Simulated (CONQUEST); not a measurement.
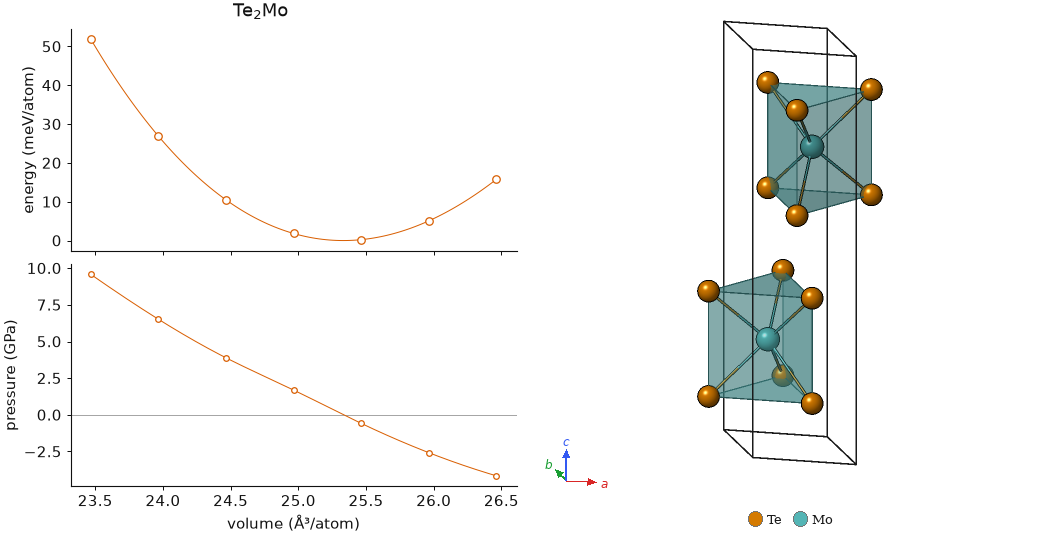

Plotted: energy and pressure against volume for Te₂Mo, space group P6_3/mmc (No. 194). The conventional cell is drawn beside the plot.

Cell as given: a = 3.518 Å, b = 6.094 Å, c = 13.974 Å, α = 90.00°, β = 90.00°, γ = 90.00°; 12 atoms.

Method: DFT in numerical atomic orbitals with pseudopotentials, no spin polarisation; energies at scaled volumes of the given cell, shape and fractions fixed, counted from the fit's minimum, third-order Birch-Murnaghan fit (CONQUEST 1.3). Level: PBEsol.

```csv
setting,value
k mesh,8×5×2
occupations,Fermi–Dirac
smearing width,0.05 eV
potentials,PseudoDojo NC PBEsol
program settings,"basis DZP, grid points 36,60,144"
```

**Give the fitted equation-of-state parameters.**

A third-order Birch–Murnaghan fit gives V0 = 25.33 Å³/atom, B0 = 107 GPa and B′ = 3.8.

**What does the pressure do across the range?**

It falls from 9.58 GPa at volume 23.47 Å³/atom to −4.16 GPa at 26.46 Å³/atom, and changes sign near 25.34 Å³/atom.

Limits of the calculation: shape and atomic fractions are frozen while scaling, which makes layered, chain and framework solids too stiff.

Run time: a run of the PBEsol equation of state behind this took 27 min (wall time) on one thread of Intel Xeon 6975P-C (Granite Rapids). The host was shared with other jobs, which can slow a run.
